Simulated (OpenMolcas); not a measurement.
**Multiconfigurational calculation for Tc⁴⁺**

Tc⁴⁺. Computed at this level: state-averaged XMS-CASPT2, IPEA shift 0, imaginary shift 0.1 hartree, closed shells 4s 4p correlated, active space 3 electrons in the shell 4d, basis ANO-R2, X2C scalar Hamiltonian, spin-orbit coupling by RASSI with atomic mean-field integrals (OpenMolcas).

Results in brief:

| quantity | value |
| --- | --- |
| outcome | converged |
| lowest level | 4d³ ⁴F₃/₂ |
| first excited level | 4d³ ⁴F₅/₂, 1,058 cm⁻¹ |
| energy of the lowest spin-free term | −4280.07583 hartree |
| energy of the lowest spin-orbit level | −4280.08700 hartree |
| CASPT2 correlation energy | −0.3047 hartree |
| largest spread among components of a term | 8.3 cm⁻¹ |
| lowest reference weight | 0.940 |
| hardware | 1 thread of Arm Neoverse V1, 24 GiB of memory available, shared host |
| wall time | 7.9 s |

Remarks:

Limits: levels of higher terms that fall inside the range are not drawn; only configurations of the active space are included.

Input:
```
&GATEWAY
Coord
1

Tc 0.0 0.0 0.0
Basis=ANO-R2
Group=XYZ
NoMove
AngMom=0.0 0.0 0.0
AMFI
&SEWARD
&RASSCF
FileOrb=start.orb
Symmetry=1
Spin=4
nActEl=3 0 0
Inactive=9 9
Ras2=5 0
CIRoot=10 10 1
SDav=10
CIMx=300
Iter=120 100
PrWF=0.3
OrbListing=Nothing
MaxOrb=0
Atom
>>> COPY $Project.JobIph JOB001
&RASSCF
FileOrb=start.orb
Symmetry=1
Spin=2
nActEl=3 0 0
Inactive=9 9
Ras2=5 0
CIRoot=40 40 1
SDav=40
CIMx=300
Iter=120 100
PrWF=0.3
OrbListing=Nothing
MaxOrb=0
Atom
>>> COPY $Project.JobIph JOB002
&RASSI
NrOfJobIphs=2 10 40
1 2 3 4 5 6 7 8 9 10
1 2 3 4 5 6 7 8 9 10 11 12 13 14 15 16 17 18 19 20 21 22 23 24 25 26 27
28 29 30 31 32 33 34 35 36 37 38 39 40
IphNames
JOB001
JOB002
EJob
SpinOrbit
DIPRint=1.0
SOCoupling=1000.0
Subsets=2
MEES
Property=10
'ANGMOM' 1 'ANGMOM' 2 'ANGMOM' 3 'MLTPL  1' 1 'MLTPL  1' 2 'MLTPL  1' 3
'AMFI' 1 'AMFI' 2 'AMFI' 3 'MLTPL  2' 6
SOProperty=3
'ANGMOM' 1 'ANGMOM' 2 'ANGMOM' 3
>>> COPY JOB001 $Project.JobIph
&CASPT2
XMultistate=10 1 2 3 4 5 6 7 8 9 10
Frozen=8 6
IPEA=0.0
Imaginary=0.1
MaxIter=60
WThr=0.0 0.3 0.05
PrWF=0.5
NoMix
>>> COPY JOB002 $Project.JobIph
&CASPT2
XMultistate=40 1 2 3 4 5 6 7 8 9 10 11 12 13 14 15 16 17 18 19 20 21 22
23 24 25 26 27 28 29 30 31 32 33 34 35 36 37 38 39 40
Frozen=8 6
IPEA=0.0
Imaginary=0.1
MaxIter=60
WThr=0.0 0.3 0.05
PrWF=0.5
NoMix
```

The file start.orb holds starting orbitals from an earlier step. A driver script formed the levels outside the program, from RASSI's spin-orbit matrix and the CASPT2 energies (for multi-state variants, the effective Hamiltonian), averaged over the components of each term or state. The log and the time are those of the CASPT2 step.

Command:
```bash
OMP_NUM_THREADS=1 MOLCAS_MEM=1689 MOLCAS_PROJECT=a pymolcas a.inp > a.log  # once for each step of the input, in one work folder
```

Output (extracts):
```
--- CASPT2 ---
Orbital specifications:
      -----------------------

      Symmetry species                           1   2
                                                ag  au
      Frozen orbitals                            8   6
      Inactive orbitals                          1   3
      Active orbitals                            5   0
      Secondary orbitals                        22  20
      Deleted orbitals                           0   0
      Number of basis functions                 36  29
Type of calculation                        XMS-CASPT2
      Fock operator                              state-average
      IPEA shift                                 0.00
      Real shift                                 0.00
      Imaginary shift                            0.10
      The input orbitals will be transformed to quasi-canonical
      The input states will be rotated to diagonalize the Fock operator
Reference energy:       -4279.7711225314
      E2 (Non-variational):      -0.3056386500
      Shift correction:          -0.0001226355
      E2 (Variational):          -0.3057612855
      Total energy:           -4280.0768838169
      Residual norm:              0.0000000868
      Reference weight:           0.94621
      Contributions to the CASPT2 correlation energy
      Active & Virtual Only:         -0.0204309572
      One Inactive Excited:          -0.1419435868
      Two Inactive Excited:          -0.1432641061
Reference energy:       -4279.7711225314
      E2 (Non-variational):      -0.3086139233
      Shift correction:          -0.0001248720
      E2 (Variational):          -0.3087387953
      Total energy:           -4280.0798613267
      Residual norm:              0.0000000984
      Reference weight:           0.94551
      Contributions to the CASPT2 correlation energy
      Active & Virtual Only:         -0.0225541387
      One Inactive Excited:          -0.1416577843
      Two Inactive Excited:          -0.1444020003
::    XMS-CASPT2 Root  1     Total energy:  -4280.07584149
::    XMS-CASPT2 Root  2     Total energy:  -4280.07583975
::    XMS-CASPT2 Root  3     Total energy:  -4280.07583551
::    XMS-CASPT2 Root  4     Total energy:  -4280.07583396
::    XMS-CASPT2 Root  5     Total energy:  -4280.07583018
::    XMS-CASPT2 Root  6     Total energy:  -4280.07582909
::    XMS-CASPT2 Root  7     Total energy:  -4280.07582562
::    XMS-CASPT2 Root  8     Total energy:  -4280.02634546
::    XMS-CASPT2 Root  9     Total energy:  -4280.02634270
::    XMS-CASPT2 Root 10     Total energy:  -4280.02633740
--- CASPT2 ---
Orbital specifications:
      -----------------------

      Symmetry species                           1   2
                                                ag  au
      Frozen orbitals                            8   6
      Inactive orbitals                          1   3
      Active orbitals                            5   0
      Secondary orbitals                        22  20
      Deleted orbitals                           0   0
      Number of basis functions                 36  29
Type of calculation                        XMS-CASPT2
      Fock operator                              state-average
      IPEA shift                                 0.00
      Real shift                                 0.00
      Imaginary shift                            0.10
      The input orbitals will be transformed to quasi-canonical
      The input states will be rotated to diagonalize the Fock operator
Reference energy:       -4279.7040057799
      E2 (Non-variational):      -0.3240373580
      Shift correction:          -0.0001592347
      E2 (Variational):          -0.3241965927
      Total energy:           -4280.0282023726
      Residual norm:              0.0000001497
      Reference weight:           0.94092
      Contributions to the CASPT2 correlation energy
      Active & Virtual Only:         -0.0350078830
      One Inactive Excited:          -0.1400324989
      Two Inactive Excited:          -0.1489969761
Reference energy:       -4279.7040057799
      E2 (Non-variational):      -0.3200536634
      Shift correction:          -0.0001536929
      E2 (Variational):          -0.3202073563
      Total energy:           -4280.0242131361
      Residual norm:              0.0000001476
      Reference weight:           0.94195
      Contributions to the CASPT2 correlation energy
      Active & Virtual Only:         -0.0308413626
      One Inactive Excited:          -0.1426893228
      Two Inactive Excited:          -0.1465229781
::    XMS-CASPT2 Root  1     Total energy:  -4280.01854576
::    XMS-CASPT2 Root  2     Total energy:  -4280.01854371
::    XMS-CASPT2 Root  3     Total energy:  -4280.01854291
::    XMS-CASPT2 Root  4     Total energy:  -4280.01853608
::    XMS-CASPT2 Root  5     Total energy:  -4280.01853539
::    XMS-CASPT2 Root  6     Total energy:  -4280.01853337
::    XMS-CASPT2 Root  7     Total energy:  -4280.01852801
::    XMS-CASPT2 Root  8     Total energy:  -4280.01852389
::    XMS-CASPT2 Root  9     Total energy:  -4280.01852145
::    XMS-CASPT2 Root 10     Total energy:  -4280.00579132
::    XMS-CASPT2 Root 11     Total energy:  -4280.00577776
::    XMS-CASPT2 Root 12     Total energy:  -4280.00577046
::    XMS-CASPT2 Root 13     Total energy:  -4279.99833660
::    XMS-CASPT2 Root 14     Total energy:  -4279.99832860
::    XMS-CASPT2 Root 15     Total energy:  -4279.99832437
::    XMS-CASPT2 Root 16     Total energy:  -4279.99832340
::    XMS-CASPT2 Root 17     Total energy:  -4279.99831958
::    XMS-CASPT2 Root 18     Total energy:  -4279.99831859
::    XMS-CASPT2 Root 19     Total energy:  -4279.99831450
::    XMS-CASPT2 Root 20     Total energy:  -4279.99831178
::    XMS-CASPT2 Root 21     Total energy:  -4279.99831007
::    XMS-CASPT2 Root 22     Total energy:  -4279.99830786
::    XMS-CASPT2 Root 23     Total energy:  -4279.99829898
::    XMS-CASPT2 Root 24     Total energy:  -4279.99694412
::    XMS-CASPT2 Root 25     Total energy:  -4279.99693715
::    XMS-CASPT2 Root 26     Total energy:  -4279.99693585
::    XMS-CASPT2 Root 27     Total energy:  -4279.99693042
::    XMS-CASPT2 Root 28     Total energy:  -4279.99691915
::    XMS-CASPT2 Root 29     Total energy:  -4279.95066647
::    XMS-CASPT2 Root 30     Total energy:  -4279.95066607
```

Spin-orbit levels, grouped by J and assigned (the lowest 15):

```csv
Configuration,Level,E (eV),LS purity (%),Landé g
4d³,⁴F₃/₂,0,99,0.405
4d³,⁴F₅/₂,0.1312,99,1.030
4d³,⁴F₇/₂,0.2939,99,1.237
4d³,⁴F₉/₂,0.4749,98,1.329
4d³,⁴P₃/₂,1.491,84,1.656
4d³,⁴P₁/₂,1.494,93,2.538
4d³,⁴P₅/₂,1.701,99,1.596
4d³,²G₇/₂,1.763,99,0.892
4d³,²G₉/₂,1.874,80,1.080
4d³,"J = 3/2 (even, mixed)",2.126,44,1.149
4d³,²P₁/₂,2.166,93,0.798
4d³,²H₉/₂,2.433,82,0.945
4d³,²H₁₁/₂,2.480,100,1.091
4d³,²D₅/₂,2.544,98,1.203
4d³,"J = 3/2 (even, mixed)",2.608,52,1.058
```

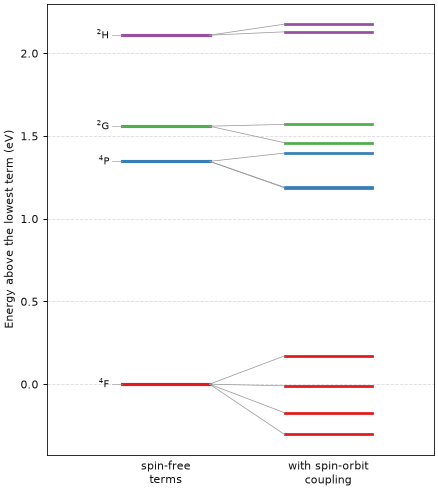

**Figure 1.** Terms of Tc⁴⁺ without and with spin-orbit coupling; the J values are left off. ⁴F (at 0) splits over 0.475 eV into J = 3/2, 5/2, 7/2, 9/2 from the bottom up (normal); ⁴P (at 1.35 eV) splits over 0.210 eV into J = 3/2, 1/2, 5/2 from the bottom up (irregular); ²G (at 1.56 eV) splits over 0.111 eV into J = 7/2, 9/2 from the bottom up (normal); ²H (at 2.11 eV) splits over 0.0463 eV into J = 9/2, 11/2 from the bottom up (normal). The ground level lies 0.304 eV below the lowest term.

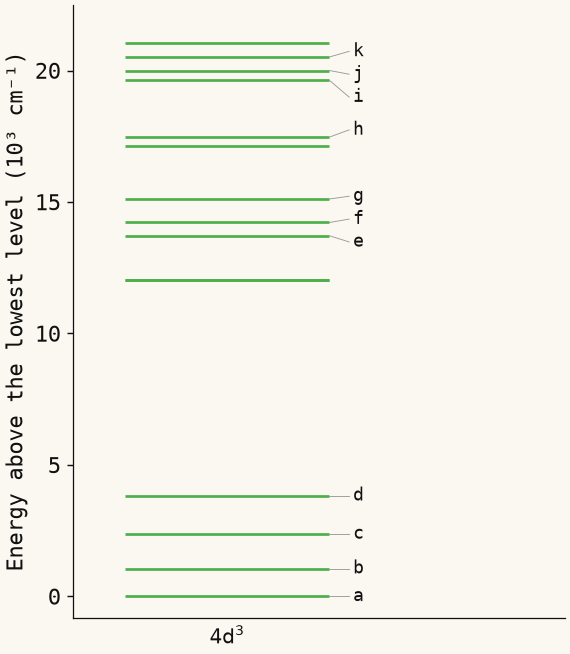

**Figure 2.** The lowest computed levels of Tc⁴⁺, 11 of them lettered. a: 4d³ ⁴F₃/₂ at 0; b: 4d³ ⁴F₅/₂ at 1,060 cm⁻¹; c: 4d³ ⁴F₇/₂ at 2,370 cm⁻¹; d: 4d³ ⁴F₉/₂ at 3,830 cm⁻¹; e: 4d³ ⁴P₅/₂ at 13,700 cm⁻¹; f: 4d³ ²G₇/₂ at 14,200 cm⁻¹; g: 4d³ ²G₉/₂ at 15,100 cm⁻¹; h: 4d³ ²P₁/₂ at 17,500 cm⁻¹; i: 4d³ ²H₉/₂ at 19,600 cm⁻¹; j: 4d³ ²H₁₁/₂ at 20,000 cm⁻¹; k: 4d³ ²D₅/₂ at 20,500 cm⁻¹.
